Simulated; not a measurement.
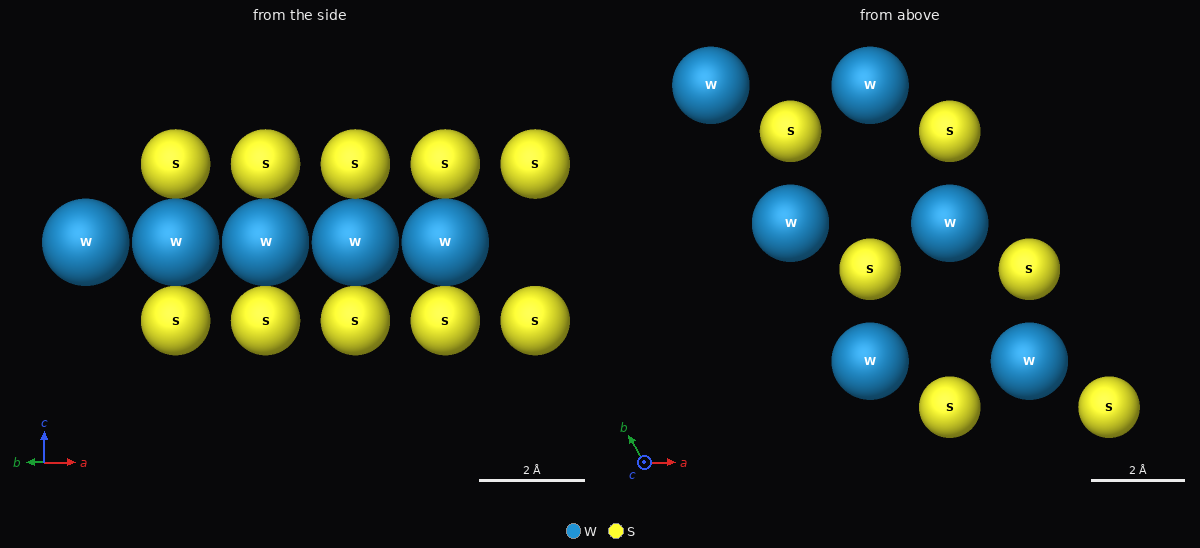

A spheres-only picture of a periodic sheet, seen from the side and from above. The surface normal points up in side views; the vacuum is left out. 2×3 cells are drawn in the plane, with atoms at the edges repeated.

The cell holds 1 W, 2 S.

Are the two faces alike, and what ends them?

The top face ends in S, the bottom face in S. The two faces are alike.

What is the slab's thickness, atom centre to atom centre?

About 3.0 Å from the lowest to the highest atom.

How are the atomic planes stacked?

Three planes: S / W / S.

Provenance: a structure listed in the Materials Project. The cell was then strained or its atoms displaced on purpose. It was the input of a calculation with the program.

At this level of theory the run's own cell isn't at rest (stretched, at -6 GPa), so its distances can differ from those at equilibrium, the more so the softer the solid.

Time and hardware: the PBEsol single point behind this (3 atoms in its input) took 19 s on one thread of Intel Xeon at 2.5 GHz (Skylake/Cascade Lake), with a peak memory of 0.42 GiB. The host was shared, so the time is rough. The program was a development build.
